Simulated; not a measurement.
# AlN: optics and band edges, part 2 of 3

Aim: levels on a fine mesh, and what follows from them: optical spectra of independent particles, band edges or the Fermi surface. Runs: cell and atoms relaxed (PAW); reference run (PAW); unstrained (PAW); all lengths changed by -0.5 % (PAW); all lengths changed by +0.5 % (PAW); z strained by -0.5 %, x and y held (PAW); z strained by +0.5 %, x and y held (PAW); equal xy, yz and zx engineering shears of -0.5 % (PAW); equal xy, yz and zx engineering shears of +0.5 % (PAW); atom 1 moved by (0.010, 0.010, 0.010) Å (PAW); atom 1 moved by (-0.010, -0.010, -0.010) Å (PAW).

DFT r²SCAN. The steps go on from the part before.

## 3. Reference run, fine mesh, PAW

File input.yaml:

```yaml
crystal:
  lattice:
    - [0.0, 2.18489976701, 2.18489976701]
    - [2.18489976701, 0.0, 2.18489976701]
    - [2.18489976701, 2.18489976701, 0.0]
  atoms:
    - { symbol: Al, position: [0.0, 0.0, 0.0] }
    - { symbol: "N", position: [0.25, 0.25, 0.25] }
kpoints:
  mp_grid: { grid: [8, 8, 8] }
scf:
  occupations: { method: fixed }
hamiltonian:
  xc: r2scan
  pseudopotentials: { kind: paw }
output:
  forces: true
  stress: true
  eigenvalues: true
  eigenstates:
    nscf_kmesh: { grid: [16, 16, 16] }
    de_dk: true
    e_range: [-9, 13.9409464552]
  optics:
    e_range: [0, 20]
    de: 0.2
    sigma: 0.25
    bands: { spectra_wanted_up_to: 20 }
    nscf_kmesh: { grid: [16, 16, 16] }
checkpoint:
  write: ck
  write_wavefunctions: false
```

The run is started by

```
$ dft run input.yaml --threads 1 --pin off --max-ram 3072MiB --backend cpu --events-out ev --progress --plain --runs-dir out
```

The log of the run:

```text
Engine: dft
Pseudopotentials: kind: paw
Pseudopotential: Al, paw, valence charge 3, recommended cutoff 500 eV (meta_gga), Al.paw
Pseudopotential: N, paw, valence charge 5, recommended cutoff 500 eV (meta_gga), N.paw
Functional definition: r2SCAN
  parameter k0 = 0.174
  parameter k1 = 0.065
  parameter a1 = 4.9479
  exchange = r2scan_x(k0 = k0, k1 = k1, a1 = a1)
  correlation = r2scan_c
Crystal: 2 atoms, lattice volume = 20.860 Å³
Basis set: ecut = 500 eV, 531 PW (Γ), exchange–correlation on 96×96×96 points (64 copies of the dense FFT grid, shifted against one another)
Bands: 8, of which v1, the nominal top of the filled ones, is band 4 counted from 1 (3 counted from 0)
Symmetry: 24 space group operations
Space group: F-43m (ITA 216), of the structure as read, at distance tolerance 2.8e-5 Å
k-points: 29 of 512 (time reversal used)
Non-local potential: Al, projectors of the file, l = 0: 2, l = 1: 2, l = 2: 1
Non-local potential: N, projectors of the file, l = 0: 2, l = 1: 2, l = 2: 1
PAW form: soft (Blöchl's): semilocal exchange-correlation on the pseudo side does not see the compensation charge
PAW frozen core: Al, regenerated for the run's functional (the file was generated under x = pbe(κ = 0.804, μ = 0.2195149727645171), c = pbe(β = 0.06672455060314922))
PAW frozen core: N, regenerated for the run's functional (the file was generated under x = pbe(κ = 0.804, μ = 0.2195149727645171), c = pbe(β = 0.06672455060314922))
PAW one-centre angular grid: Al, 302 points (default); XC on 160 Gauss nodes
PAW one-centre angular grid: N, 302 points (default); XC on 160 Gauss nodes
Initial density: superposition of atomic densities (neutral atoms: chi_scale 0, normalization atom), corrected by the library's trained network
Initial wavefunctions: pseudopotential atomic-orbital guess
Functional: x = r2scan, c = r2scan; τ floored in thin density (d = 2e-4 eV/Å³)
SCF iter   1: F=—  HF=-928.366743 eV  |F-HF|=—  |Δ(HF+E_count)|=         —  Δρ=6.94e-3  dr2=1.09e-2  dr2_τ=1.56e-1  ethr=1.77e-3  ⟨swp⟩=4.9  Hψ=1544  notcnv=0  defer=11
preconditioner: auto → none  [insulator: Δε(μ)=3.972 eV  Ē_g=16.562 eV  n_scr=0 (ndim 8)  ℏωp=23.0 eV  f_vac=0.000  ε∞_Penn≈2.9]
SCF iter   2: F=—  HF=-928.437342 eV  |F-HF|=—  |Δ(HF+E_count)|=   7.06e-2  Δρ=4.59e-3  dr2=1.93e-3  dr2_τ=2.02e-4  ethr=1.36e-4  ⟨swp⟩=2.4  Hψ=653  notcnv=0  defer=56
SCF iter   3: F=—  HF=-928.437141 eV  |F-HF|=—  |Δ(HF+E_count)|=   2.01e-4  Δρ=1.05e-3  dr2=1.51e-4  dr2_τ=3.61e-5  ethr=2.41e-5  ⟨swp⟩=2.0  Hψ=292  notcnv=0  defer=56
SCF iter   4: F=—  HF=-928.437118 eV  |F-HF|=—  |Δ(HF+E_count)|=   2.36e-5  Δρ=2.13e-4  dr2=1.03e-5  dr2_τ=5.68e-7  ethr=1.89e-6  ⟨swp⟩=2.9  Hψ=405  notcnv=0  defer=56
SCF iter   5: F=—  HF=-928.437114 eV  |F-HF|=—  |Δ(HF+E_count)|=   3.73e-6  Δρ=4.85e-5  dr2=5.71e-7  dr2_τ=4.62e-8  ethr=1.28e-7  ⟨swp⟩=2.6  Hψ=340  notcnv=0
SCF iter   6: F=—  HF=-928.437114 eV  |F-HF|=—  |Δ(HF+E_count)|=   4.09e-7  Δρ=1.71e-5  dr2=7.24e-8  dr2_τ=1.23e-9  ethr=7.14e-9  ⟨swp⟩=2.0  Hψ=338  notcnv=0
SCF iter   7: F=—  HF=-928.437114 eV  |F-HF|=—  |Δ(HF+E_count)|=   4.53e-9  Δρ=4.05e-6  dr2=4.07e-9  dr2_τ=9.07e-11  ethr=9.05e-10  ⟨swp⟩=2.1  Hψ=333  notcnv=0
SCF iter   8: F=—  HF=-928.437114 eV  |F-HF|=—  |Δ(HF+E_count)|=  5.21e-10  Δρ=6.02e-7  dr2=8.80e-11  dr2_τ=2.25e-12  ethr=5.09e-11  ⟨swp⟩=2.3  Hψ=337  notcnv=0
SCF iter   9: F=-928.437114 eV  HF=-928.437114 eV  |F-HF|=3.41e-13  |Δ(HF+E_count)|=  1.08e-11  Δρ=7.93e-8  dr2=1.48e-12  dr2_τ=4.75e-14  ethr=1.00e-12  ⟨swp⟩=6.0  Hψ=1225  notcnv=0
SCF 1 converged in 9 iterations: F = -928.437114 eV  dr2 = 1.48e-12
NSCF: frozen V_eff on 145 k-points
Optics k sum: 0 of 145 k-points
[...]
NSCF: frozen V_eff on 145 k-points
output.optics: what the bands over the 16 summed would add to eps1, eps2 and the energy-loss function is held between a lower and an upper bound (7 Lanczos steps). eps1, eps2 and their loss function (loss_summed_bands) are given on every row as the summed bands alone make them. Along an axis, on a row where the two bounds hold the loss function to about 1 % of the greater of itself and 0.5 % of |1/eps|, its cell (loss_completed) is given, with the completed eps1 and eps2 that it is formed of (a cell that is left empty reads nan in the table and null in the record). The two bounds hold it so along every axis on all 101 rows up to 20.000 eV. The run works to bound the rows up to 20.000 eV and no higher ones: a peak of the loss function over that energy may be left empty with no warning. To have the run work for it, set output.optics.bands.spectra_wanted_up_to to a higher energy. perfect_screening_sum, loss_f_sum_n_eff and, beside carriers, perfect_screening_limit are those of loss_summed_bands: over the bounded function the two sums would run over rows that are not all bounded, and lack what the bands left out lay past the top of the energy grid. Bounded is said of the bands left out alone, which are those that the basis at basis.ecutwfc holds: it says nothing of that cutoff, of the k-point mesh, of what the sum inside its cells errs by (eps2_relative_error), of the factors of all_electron_strengths, nor of how far the SCF is converged. The bands left out are taken at the k-points, and what their mean over the points' cells stands off that by is in neither bound: the run's estimate of it, which the test of a row counts in, is 0.03 % of |eps| at the most among the values given; where the mean stood off by over 0.5 % the points' spread read 0.1 to 3 times that
SCF converged after 9 iterations
Free energy (F): -928.437114 eV
Harris-Foulkes:  -928.437114 eV  (|F-HF|=3.41e-13)
Internal energy: -928.437114 eV  (E = F + TS)
E sigma→0 (E₀):  -928.437114 eV
Fermi energy:    6.690922 eV
--- Per-component energies (eV) ---
  E_band       = 11.405494
  E_kinetic    = 160.458895
  E_local      = -223.562069  (includes V_loc(G=0)·N_el)
  E_nonlocal   = 54.310967
  E_hartree    = 78.217951
  E_xc         = -98.825923
  E_vxc        = -119.110103  (∫ρ·V_xc dr)
  E_paw        = -602.466743  (= ΣΔE_a)
  E_vpaw       = -23.520666  (= ΣTr[D̂ρ^β])
  E_aug_tail   = 0.000016  (compensation charges beyond the density's cutoff)
  E_vtau       = 6.392571  (kinetic-family band-sum trace: ∫τ·v_τ [+ j·A + Jᵃ·Aᵃ] dr)
  E_ewald      = -296.480536
  E_core_change = -0.089673  (= ΣΔE_core)
  E_smearing   = -0.000000  (= −TS)
  E_closure    = -0.000000  (closes the sum)
  Σ components = -928.437114   (vs F -928.437114, Δ=0.00e0)
--- Forces (eV/Å), atoms counted from 1 ---
  atom   1  Al     0.00000000    -0.00000000     0.00000000
  atom   2  N     -0.00000000     0.00000000    -0.00000000
  max |Σ_I F_I| component: 1.85e-16 eV/Å
--- Stress (GPa, compression-positive) ---
       -0.001350       0.000000      -0.000000
        0.000000      -0.001350       0.000000
       -0.000000       0.000000      -0.001350
  P = ⅓ Tr σ = -0.0014 GPa (-0.014 kbar)
--- Band table (eV; the first three rows and the last of 29) ---
  k-point 0: bands = ["-9.0459", "6.6909", "6.6909", "6.6909", "11.5326", "20.2119", "20.2119", "20.2119"]
  k-point 1: bands = ["-8.8193", "5.5177", "6.6114", "6.6114", "12.4843", "19.6479", "20.3885", "20.3885"]
  k-point 2: bands = ["-8.2020", "3.4065", "6.4316", "6.4316", "13.8729", "18.6311", "19.9009", "19.9009"]
  k-point 28: bands = ["-6.3679", "2.9091", "3.2004", "4.0128", "13.4032", "19.0329", "19.5522", "19.9558"]
--- Fermi surface from the table of eigenstates not read: on its mesh, or on one of the eight of every second point, the electrons fill whole bands (an insulator's do; a metal wants a denser output.eigenstates.nscf_kmesh) ---
```

Wall time 23 s (1 thread of Intel Xeon Platinum 8259CL at 2.50GHz (Skylake/Cascade Lake), shared host); peak memory 0.57 GiB.

Dielectric function (mesh 16×16×16, lines of 0.25 eV; smoothed further over energy, so single values depart from the program's file; independent particles, no excitons); n, R and the loss function are for light polarised along x:

| E (eV) | Re εxx | Im εxx | n | R | loss |
| --- | --- | --- | --- | --- | --- |
| 1.0 | 4.29 | 0.00 | 2.07 | 0.122 | 0.000 |
| 1.8 | 4.38 | 0.00 | 2.09 | 0.125 | 0.000 |
| 2.6 | 4.55 | 0.00 | 2.13 | 0.131 | 0.000 |
| 3.4 | 4.82 | 0.00 | 2.20 | 0.140 | 0.000 |
| 4.2 | 5.28 | 0.00 | 2.30 | 0.155 | 0.000 |
| 5.0 | 6.26 | 0.34 | 2.50 | 0.184 | 0.009 |
| 5.8 | 7.44 | 1.43 | 2.74 | 0.220 | 0.025 |
| 6.6 | 7.25 | 3.50 | 2.77 | 0.241 | 0.054 |
| 7.4 | 6.72 | 5.47 | 2.77 | 0.271 | 0.073 |
| 8.2 | 4.05 | 6.76 | 2.44 | 0.290 | 0.109 |
| 9.0 | 0.23 | 6.11 | 1.78 | 0.333 | 0.163 |
| 9.8 | 2.23 | 2.81 | 1.71 | 0.147 | 0.218 |
| 10.6 | 2.17 | 4.39 | 1.88 | 0.221 | 0.183 |
| 11.4 | 2.64 | 4.01 | 1.93 | 0.201 | 0.174 |
| 12.2 | 1.45 | 6.05 | 1.96 | 0.297 | 0.156 |
| 13.0 | 0.36 | 5.57 | 1.72 | 0.312 | 0.179 |
| 13.8 | -1.75 | 5.37 | 1.40 | 0.408 | 0.168 |
| 14.6 | -1.80 | 3.05 | 0.93 | 0.418 | 0.243 |
| 15.4 | -1.88 | 2.68 | 0.84 | 0.438 | 0.250 |
| 16.2 | -1.76 | 1.55 | 0.54 | 0.512 | 0.281 |
| 17.0 | -1.22 | 1.13 | 0.47 | 0.477 | 0.409 |
| 17.8 | -1.00 | 0.91 | 0.42 | 0.474 | 0.499 |
| 18.6 | -0.78 | 0.70 | 0.37 | 0.472 | 0.635 |
| 19.4 | -0.56 | 0.47 | 0.29 | 0.494 | 0.879 |

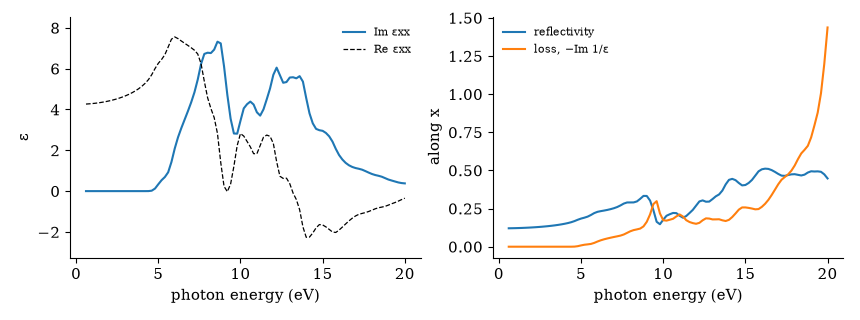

Dielectric function, reflectivity and loss function (mesh 16×16×16, lines of 0.25 eV).

On the fine mesh the gap is 3.941 eV and the least direct gap 4.842 eV.

## 4. Reference run, band extrema, PAW

File input.yaml:

```yaml
crystal:
  lattice:
    - [0.0, 2.18489976701, 2.18489976701]
    - [2.18489976701, 0.0, 2.18489976701]
    - [2.18489976701, 2.18489976701, 0.0]
  atoms:
    - { symbol: Al, position: [0.0, 0.0, 0.0] }
    - { symbol: "N", position: [0.25, 0.25, 0.25] }
kpoints:
  mp_grid: { grid: [8, 8, 8] }
scf:
  occupations: { method: fixed }
hamiltonian:
  xc: r2scan
  pseudopotentials: { kind: paw }
output:
  eigenstates:
    kpoints:
      - [0.0, -0.5, -0.5]
      - [0.0, -0.498261312, -0.498261312]
      - [0.0, -0.496522624, -0.496522624]
      - [0.0, -0.493045248, -0.493045248]
      - [0.001738688, -0.5, -0.498261312]
      - [0.003477376, -0.5, -0.496522624]
      - [0.006954752, -0.5, -0.493045248]
      - [0.001738688, -0.498261312, -0.5]
      - [0.003477376, -0.496522624, -0.5]
      - [0.006954752, -0.493045248, -0.5]
      - [0.001229438, -0.498770562, -0.497541124]
      - [0.002458876, -0.497541124, -0.495082248]
      - [0.004917752, -0.495082248, -0.490164495]
      - [0.002458876, -0.498770562, -0.498770562]
      - [0.004917752, -0.497541124, -0.497541124]
      - [0.009835505, -0.495082248, -0.495082248]
      - [0.002007664, -0.497992336, -0.497992336]
      - [0.004015328, -0.495984672, -0.495984672]
      - [0.008030656, -0.491969344, -0.491969344]
      - [-0.000709816, -0.500709816, -0.498580367]
      - [-0.001419633, -0.501419633, -0.497160734]
      - [-0.002839266, -0.502839266, -0.494321469]
      - [0.0, 0.0, 0.0]
      - [0.0, 0.001738688, 0.001738688]
      - [0.0, 0.003477376, 0.003477376]
      - [0.0, 0.006954752, 0.006954752]
      - [0.001738688, 0.0, 0.001738688]
      - [0.003477376, 0.0, 0.003477376]
      - [0.006954752, 0.0, 0.006954752]
      - [0.001738688, 0.001738688, 0.0]
      - [0.003477376, 0.003477376, 0.0]
      - [0.006954752, 0.006954752, 0.0]
      - [0.001229438, 0.001229438, 0.002458876]
      - [0.002458876, 0.002458876, 0.004917752]
      - [0.004917752, 0.004917752, 0.009835505]
      - [0.002007664, 0.002007664, 0.002007664]
      - [0.004015328, 0.004015328, 0.004015328]
      - [0.008030656, 0.008030656, 0.008030656]
      - [-0.000709816, -0.000709816, 0.001419633]
      - [-0.001419633, -0.001419633, 0.002839266]
      - [-0.002839266, -0.002839266, 0.005678531]
    de_dk: true
    e_range: [-3, 6.940824394084]
checkpoint:
  read: ck
```

The run is started by

```
$ dft run input.yaml --threads 1 --pin off --max-ram 3072MiB --backend cpu --events-out ev --progress --plain --runs-dir out
```

The log of the run:

```text
[... 10 set-up lines as earlier in the session ...]
Crystal: 2 atoms, lattice volume = 20.860 Å³
Basis set: ecut = 500 eV, 531 PW (Γ), exchange–correlation on 96×96×96 points (64 copies of the dense FFT grid, shifted against one another)
Bands: 8, of which v1, the nominal top of the filled ones, is band 4 counted from 1 (3 counted from 0)
[... 2 set-up lines as earlier in the session ...]
k-points: 29 of 512 (time reversal used)
[... 7 set-up lines as earlier in the session ...]
Initial density: read from a saved state, or passed on in memory by an earlier SCF of this step, an earlier step, the calling program or the single point that the run made first
Stability of the state it starts from, as read at its close in the unpolarized treatment: not read negative (Ritz values of 1 − χ₀K, real part plus size of imaginary part, from 0.81 to 1.0, by its mixing steps under the symmetry group of the SCF that read it)
[... 2 set-up lines as earlier in the session ...]
iter 1 solved again at ethr=2.24e-8 eV; its pass at ethr=3.10e-3 eV (dr2=1.79e-6 eV) is discarded
SCF iter   1: F=—  HF=-928.437115 eV  |F-HF|=—  |Δ(HF+E_count)|=         —  Δρ=6.17e-8  dr2=7.07e-13  dr2_τ=4.90e-14  ethr=2.24e-8  ⟨swp⟩=3.0  Hψ=2184  notcnv=0  defer=30
eigensolver tolerance schedule: the retry pair's looser diagonalisation over-reported the residual by 2536914.95 of it (diagonalisation noise at an unbounded share of the residual, at the tolerance the schedule requests for it); recorded, not acted on — ethr = c·dr2/N_el stays at c = 1.0e-1
preconditioner: auto → none  [insulator: Δε(μ)=3.941 eV  Ē_g=16.504 eV  n_scr=0 (ndim 8)  ℏωp=23.0 eV  f_vac=0.000  ε∞_Penn≈2.9]
SCF iter   2: F=—  HF=-928.437114 eV  |F-HF|=—  |Δ(HF+E_count)|=   5.26e-7  Δρ=3.80e-8  dr2=2.28e-13  dr2_τ=2.87e-14  ethr=1.00e-12  ⟨swp⟩=4.7  Hψ=1139  notcnv=0
SCF iter   3: F=-928.437114 eV  HF=-928.437114 eV  |F-HF|=3.41e-13  |Δ(HF+E_count)|=    0.00e0  Δρ=3.34e-8  dr2=2.15e-13  dr2_τ=3.04e-14  ethr=1.00e-12  ⟨swp⟩=1.0  Hψ=580  notcnv=0
SCF 1 converged in 3 iterations: F = -928.437114 eV  dr2 = 2.15e-13
NSCF: frozen V_eff on 41 k-points
SCF converged after 3 iterations
Free energy (F): -928.437114 eV
Harris-Foulkes:  -928.437114 eV  (|F-HF|=3.41e-13)
Internal energy: -928.437114 eV  (E = F + TS)
E sigma→0 (E₀):  -928.437114 eV
Fermi energy:    6.690923 eV
--- Per-component energies (eV) ---
  E_band       = 11.405506
  E_kinetic    = 160.458884
  E_local      = -223.562042  (includes V_loc(G=0)·N_el)
  E_nonlocal   = 54.310963
  E_hartree    = 78.217935
  E_xc         = -98.825921
  E_vxc        = -119.110100  (∫ρ·V_xc dr)
  E_paw        = -602.466741  (= ΣΔE_a)
  E_vpaw       = -23.520665  (= ΣTr[D̂ρ^β])
  E_aug_tail   = 0.000016  (compensation charges beyond the density's cutoff)
  E_vtau       = 6.392571  (kinetic-family band-sum trace: ∫τ·v_τ [+ j·A + Jᵃ·Aᵃ] dr)
  E_ewald      = -296.480536
  E_core_change = -0.089673  (= ΣΔE_core)
  E_smearing   = -0.000000  (= −TS)
  E_closure    = -0.000000  (closes the sum)
  Σ components = -928.437114   (vs F -928.437114, Δ=0.00e0)
--- Band table (eV; the first three rows and the last of 29) ---
  k-point 0: bands = ["-9.0459", "6.6909", "6.6909", "6.6909", "11.5326", "20.2119", "20.2119", "20.2119"]
  k-point 1: bands = ["-8.8193", "5.5177", "6.6114", "6.6114", "12.4843", "19.6479", "20.3885", "20.3885"]
  k-point 2: bands = ["-8.2020", "3.4065", "6.4316", "6.4316", "13.8729", "18.6311", "19.9009", "19.9009"]
  k-point 28: bands = ["-6.3678", "2.9091", "3.2005", "4.0128", "13.4032", "19.0329", "19.5522", "19.9558"]
```

Wall time 2.4 s (1 thread of Intel Xeon Platinum 8259CL at 2.50GHz (Skylake/Cascade Lake), shared host); peak memory 0.35 GiB.

Band extrema and masses (electron masses, negative for holes; branches count from the edge):

| side | k | valleys | level (eV) | direction | branch | mass |
| --- | --- | --- | --- | --- | --- | --- |
| conduction | X | 3 | 3.941 | 100 | 1 | 0.513 |
| conduction | X | 3 | 3.941 | 010 | 1 | 0.328 |
| conduction | X | 3 | 3.941 | 001 | 1 | 0.328 |
| conduction | X | 3 | 3.941 | 110 | 1 | 0.400 |
| conduction | X | 3 | 3.941 | 111 | 1 | 0.373 |

## 5. Unstrained, PAW

File input.yaml:

```yaml
crystal:
  lattice:
    - [0.0, 2.18489976701, 2.18489976701]
    - [2.18489976701, 0.0, 2.18489976701]
    - [2.18489976701, 2.18489976701, 0.0]
  atoms:
    - { symbol: Al, position: [0.0, 0.0, 0.0] }
    - { symbol: "N", position: [0.25, 0.25, 0.25] }
kpoints:
  mp_grid: { grid: [8, 8, 8] }
scf:
  occupations: { method: fixed }
  convergence: { dr2_threshold: 1.0e-10 }
hamiltonian:
  xc: r2scan
  pseudopotentials: { kind: paw }
output:
  forces: true
  stress: true
  eigenstates:
    kpoints:
      - [0.0, 0.0, 0.0]
      - [0.0, -0.5, -0.5]
      - [-0.5, 0.0, -0.5]
      - [-0.5, -0.5, 0.0]
      - [0.0, 0.5, 0.0]
      - [0.5, 0.0, 0.0]
      - [0.0, 0.0, 0.5]
      - [0.5, 0.5, 0.5]
  eigenvalues: true
```

The run is started by

```
$ dft run input.yaml --threads 1 --pin off --max-ram 3072MiB --backend cpu --events-out ev --progress --plain --runs-dir out
```

The log of the run (excerpt; [...] marks lines left out):

```text
[...]
[... 4 set-up lines as earlier in the session ...]
[...]
Crystal: 2 atoms, lattice volume = 20.860 Å³
Basis set: ecut = 500 eV, 531 PW (Γ), exchange–correlation on 96×96×96 points (64 copies of the dense FFT grid, shifted against one another)
[...]
  atom   1  Al     0.00000000    -0.00000000     0.00000000
  atom   2  N     -0.00000000     0.00000000     0.00000000
[...]
--- Stress (GPa, compression-positive) ---
       -0.001381       0.000000      -0.000000
       -0.000000      -0.001381       0.000000
       -0.000000       0.000000      -0.001381
  P = ⅓ Tr σ = -0.0014 GPa (-0.014 kbar)
--- Band table (eV; the first three rows and the last of 29) ---
  k-point 0: bands = ["-9.0459", "6.6909", "6.6909", "6.6909", "11.5326", "20.2119", "20.2119", "20.2119"]
[...]
```

Run time: 2.5 s. Hardware: 1 thread of Intel Xeon Platinum 8259CL at 2.50GHz (Skylake/Cascade Lake), shared host; peak memory 0.38 GiB.

Gap on the 8×8×8 mesh: 3.9408 eV.

(Part 2 of 3 ends here.)
